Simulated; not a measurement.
# Magnetic order in a calculation of TiFeH₂

TiFeH₂ (space group Cmmm, No. 65). Collinear spins, PBEsol. Red arrows stand for moments up, blue ones for moments down; the arrows' direction in space is only a way to draw them. Other atoms are drawn small. Thin lines mark a cell that repeats in the calculation.

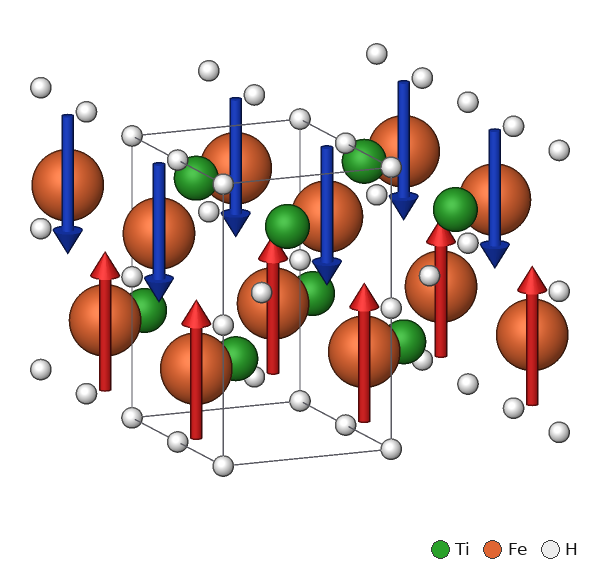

The Fe atoms carry 0.52 μB each, as the program attributes them to the atoms. Counted once each, as many moments point up as down, so the order is antiferromagnetic; the picture shows some atoms more than once. Seen from any one Fe atom, the one Fe at 2.52 Å is antiparallel; both Fe at 2.78 Å are parallel; both Fe at 3.56 Å are antiparallel. One run doesn't tell whether another order has a lower energy.

The run (SCF, PBEsol, spin-polarised, TiFeH2, 8 atoms, k-mesh 8×8×14, cutoff 420 eV) took 41 s on 4 threads of AMD EPYC 7R32 (Zen 2), shared host.
